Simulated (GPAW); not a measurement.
# V: plasmons and their dispersion

Aim: the loss function of V against energy and momentum transfer, as electron energy-loss or inelastic X-ray scattering sees it.

Method: DFT, PBE, plane-wave PAW (GPAW data sets), scalar-relativistic, RPA, finite momentum transfer, in GPAW 26.7.0.

## (1) Set-up

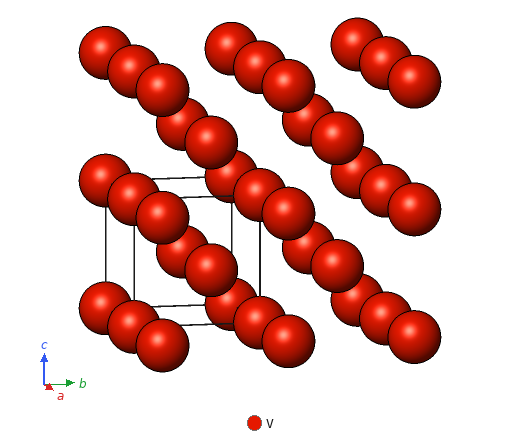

The starting structure, seen slightly off an axis (vanadium red). 2×2×2 cells are drawn. This picture shows the conventional cell, with its axes. Some periodic images of atoms are drawn too.

## (2) Ground state

First the ground state: is it a metal or has it a gap?

This step: DFT, PBE, plane-wave PAW (GPAW data sets), scalar-relativistic, ground state (GPAW 26.7.0).

gs.py reads:

```python
from ase import Atoms
from ase.dft.bandgap import bandgap
from gpaw import GPAW, PW, FermiDirac

atoms = Atoms(['V'],
              cell=[[-1.514350000000, 1.514350000000, 1.514350000000],
                    [1.514350000000, -1.514350000000, 1.514350000000],
                    [1.514350000000, 1.514350000000, -1.514350000000]],
              scaled_positions=[[0.000000000000, 0.000000000000, 0.000000000000]],
              pbc=[True, True, True])
atoms.calc = GPAW(mode=PW(500), xc='PBE', kpts={'size': (10, 10, 10), 'gamma': True},
                  occupations=FermiDirac(0.05), maxiter=150, txt='gs.txt')
print('energy (eV)', atoms.get_potential_energy())
print('Fermi level (eV)', atoms.calc.get_fermi_level())
print('valence electrons', atoms.calc.get_number_of_electrons())
print('gap (eV)', bandgap(atoms.calc, output=None)[0])
print('direct gap (eV)', bandgap(atoms.calc, direct=True, output=None)[0])
atoms.calc.write('gs.gpw')
```

Launch:

```
$ OMP_NUM_THREADS=1 python gs.py
```

Numbers of over 12 decimals in the logs are rounded to 6 here.

Log:

```text
__  _  _
 | _ |_)|_||  |
 |__||  | ||/\| - 26.7.0

Versions:
  Python: 3.12.14
  ASE:    3.29.0
  Numpy:  2.5.5
  Scipy:  1.18.1
  Libxc:  7.0.0

Input parameters:
  mode=PW(ecut=500.0),
  kpts=MonkhorstPack(size=(10, 10, 10), gamma=True),
  maxiter=150,
  occupations=Occupations(name='fermi-dirac', width=0.05, fixmagmom=False),
  xc=XC(name='PBE')

Diagonalizing LCAO Hamiltonian
Converting LCAO to pw mode

       V

[...]
| band index |      eig [eV] | occ [0-2] |
|          0 |       -54.686 |     2.000 |
|          1 |       -28.051 |     2.000 |
|          2 |       -28.051 |     2.000 |
[...]
|         10 |        35.925 |     0.000 |
|         11 |        35.925 |     0.000 |

No gap
No difference between direct/indirect transitions

--- standard output ---
energy (eV) -8.507594
Fermi level (eV) 9.112629
valence electrons 13.0
gap (eV) 0.0
direct gap (eV) 0.0
[key lines of the parts left out:]
Converged in 8 steps
Free energy:      -8.514382
dipole moment: (-3.668628, -3.668628, -3.668628)  # |e|*Ang
```

Elapsed: 4.8 s, on 1 thread of Arm Neoverse V2, shared host; peak memory 0.12 GiB.

This run has no spin polarisation, although V can carry a moment.

This step gave:

| Item | Value |
| --- | --- |
| energy | -8.508 eV |
| Fermi energy | 9.113 eV |
| electrons | 13 |

There are states at the Fermi level within the smearing, so the occupations stay smeared.

## (3) Bands for the response

The response needs many more empty bands than the density does.

This step: DFT, PBE, plane-wave PAW (GPAW data sets), scalar-relativistic, bands at fixed density (GPAW 26.7.0).

nscf.py reads:

```python
from ase.dft.bandgap import bandgap
from gpaw import GPAW, FermiDirac

calc = GPAW('gs.gpw').fixed_density(kpts={'size': (20, 20, 20), 'gamma': True}, nbands=27, convergence={'bands': 21},
                                    occupations=FermiDirac(0.05), txt='nscf.txt')
print('gap (eV)', bandgap(calc, output=None)[0])
print('direct gap (eV)', bandgap(calc, direct=True, output=None)[0])
print('top band over the Fermi level (eV)', min(calc.get_eigenvalues(kpt=k)[20] for k in range(len(calc.get_ibz_k_points()))) - calc.get_fermi_level())
calc.write('full.gpw', mode='all')
```

Launch:

```
$ OMP_NUM_THREADS=1 python nscf.py
```

Log:

```text
Diagonalizing LCAO Hamiltonian
Converting LCAO to pw mode
convergence criteria:
- Maximum integral of absolute [eigenst]ate change: 4e-08 eV^2 / valence electron
maximum number of iterations: 150

SCF iterations
|iter     |      energy | eigst |  dens |
|iter:   1||             | +2.98 |       |
|iter:   2||             | +0.73 |       |
|iter:   3||             | -1.43 |       |
|iter:   4||             | -3.78 |       |
|iter:   5||             | -5.89 |       |
|iter:   6||             | -7.50c|       |
SCF steps: 6
  __  _  _
 | _ |_)|_||  |
 |__||  | ||/\| - 26.7.0

Versions:
  Python: 3.12.14
  ASE:    3.29.0
  Numpy:  2.5.5
  Scipy:  1.18.1
  Libxc:  7.0.0

Input parameters:
  mode=PW(ecut=500.0),
  convergence={'bands': 21},
  gpts=array([14, 14, 14]),
  kpts=MonkhorstPack(size=(20, 20, 20), gamma=True),
  maxiter=150,
  nbands=27,
  occupations=Occupations(name='fermi-dirac', width=0.05, fixmagmom=False),
  parallel={},
  xc=XC(name='PBE')

--- standard output ---
gap (eV) 0.0
direct gap (eV) 0.0
top band over the Fermi level (eV) 31.243118
```

Run time: 26 s. Hardware: 1 thread; peak memory 0.18 GiB.

## (4) Loss at finite momentum

The inverse dielectric function at finite momentum is what electrons and inelastic X-rays measure.

This step: DFT, PBE, plane-wave PAW (GPAW data sets), scalar-relativistic, RPA, finite momentum transfer (GPAW 26.7.0).

eels.py reads:

```python
import numpy as np
from gpaw.response.df import DielectricFunction

df = DielectricFunction('full.gpw', frequencies={'type': 'nonlinear', 'domega0': 0.03, 'omega2': 8},
                        ecut=50,
                        eta=0.15,
                        nbands=21,
                        txt='df.txt')
for i, q_c in enumerate([[0.0500000000, 0.0000000000, 0.0000000000], [0.1500000000, 0.0000000000, 0.0000000000], [0.2000000000, 0.0000000000, 0.0000000000], [0.3000000000, 0.0000000000, 0.0000000000], [0.3500000000, 0.0000000000, 0.0000000000], [0.4000000000, 0.0000000000, 0.0000000000]]):
    df.get_eels_spectrum(xc='RPA', q_c=np.array(q_c), filename=f'eels_{i}.csv')
```

Launch:

```
$ OMP_NUM_THREADS=1 python eels.py
```

Log:

```text
Using integrator: PointIntegrator
NonLinearFrequencyDescriptor(from 0.000 to 113.258 eV, 551 points)
Nonperiodic BCs:  [False False False]
Using integrator: PointIntegrator
NonLinearFrequencyDescriptor(from 0.000 to 113.258 eV, 551 points)
Nonperiodic BCs:  [False False False]
Using integrator: PointIntegrator

Calculating chi0 body with:
    Ground state adapter containing:
    Number of spins: 1
    Number of kpoints: 8000
    Number of irreducible kpoints: 256
    Number of completely occupied states: 5
    Number of partially occupied states: 8

    Linear response parametrization:
    q_c: [0.05, 0.0, 0.0]
    Number of frequency points: 551
    Planewave cutoff: 50.0
    Number of bands: 21
    Number of planewaves: 13
    Broadening (eta): 0.15

Integrating chi0 body.

Symmetries of q_c:
    Direct symmetries (Uq -> q): 4
    Indirect symmetries (TUq -> q): 0
In total 4 allowed symmetries.

2210 groups of equivalent kpoints. 72.375% reduction.

Integral kind: spectral function
```

The job ended after 99 s (1 thread; peak memory 0.19 GiB).

Numbers from this step:

* centre of weight of the strongest loss peak in the window: 22.11 eV

The loss function −Im 1/ε(q,E) has structure finer than the step of the table below, so its rows give means over 2.5 eV, whole bins alone (the curve runs from 0 to 31.1 eV). Peaks (eV: height): q = 0.15 Å⁻¹ 9.68: 1.07, 22.30: 2.42; q = 0.44 Å⁻¹ 9.68: 0.852, 22.30: 2.60; q = 0.59 Å⁻¹ 9.68: 0.714, 22.44: 2.50; q = 0.88 Å⁻¹ 9.48: 0.672, 22.30: 2.10; q = 1.03 Å⁻¹ 9.55: 0.681, 22.16: 1.82.

The momentum lies along (0.00, 0.71, 0.71); shown as far as the bands summed reach, 31 eV; sum at mesh points, not converged in k. Loss function −Im 1/ε(q,E) against energy loss; means over each step:

| energy loss (eV) | q = 0.15 Å⁻¹ | q = 0.44 Å⁻¹ | q = 0.59 Å⁻¹ | q = 0.88 Å⁻¹ | q = 1.03 Å⁻¹ | q = 1.17 Å⁻¹ |
| --- | --- | --- | --- | --- | --- | --- |
| 2.5 | 0.0368 | 0.0366 | 0.0378 | 0.0457 | 0.0521 | 0.0594 |
| 5.0 | 0.0654 | 0.0624 | 0.0658 | 0.0769 | 0.0812 | 0.0828 |
| 7.5 | 0.141 | 0.183 | 0.199 | 0.188 | 0.179 | 0.171 |
| 10.0 | 0.564 | 0.531 | 0.523 | 0.520 | 0.502 | 0.474 |
| 12.5 | 0.468 | 0.450 | 0.429 | 0.405 | 0.393 | 0.368 |
| 15.0 | 0.656 | 0.646 | 0.612 | 0.487 | 0.425 | 0.388 |
| 17.5 | 0.862 | 0.847 | 0.839 | 0.768 | 0.708 | 0.633 |
| 20.0 | 1.69 | 1.40 | 1.25 | 1.07 | 1.00 | 0.939 |
| 22.5 | 2.15 | 2.15 | 2.05 | 1.68 | 1.47 | 1.25 |
| 25.0 | 1.33 | 1.23 | 1.20 | 1.10 | 1.04 | 0.925 |
| 27.5 | 0.478 | 0.541 | 0.575 | 0.646 | 0.669 | 0.634 |

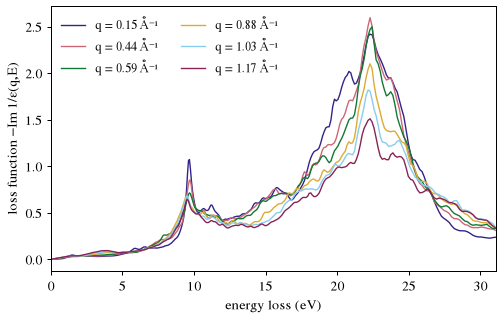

Loss function −Im 1/ε(q,E), plotted against energy loss.

## (5) Outcome

| Quantity | Value |
| --- | --- |
| centre of weight of the strongest loss peak in the window (loss at finite momentum, q = 0.15 per Å) | 22.1 eV |

What this shows: At q = 0.15 Å⁻¹ the loss function has distinct maxima near 9.7 eV, 15.8 eV, 20.9 eV and 22.3 eV. Loss at finite momentum: the centre of weight of the main loss peak, taken over the points above half height, moves from 22.1 eV at q = 0.15 Å⁻¹ to 22.4 eV at 1.17 Å⁻¹. Heights and fine structure depend on the k-mesh and the broadening typed. The window ends at 31 eV, and stronger loss can lie above it. 

[Machine, clock and banner lines and Python warnings are left out of the logs.]

[Logs are printed without paths, hosts, clocks, repeated set-up lines and the standing remarks that a program may print on its own settings, such as how far it seeks lower states.]

[Hosts, paths, dates, database ids (printed as entryN), source tags and the programs' standing remarks are cut or masked in the printed files.]
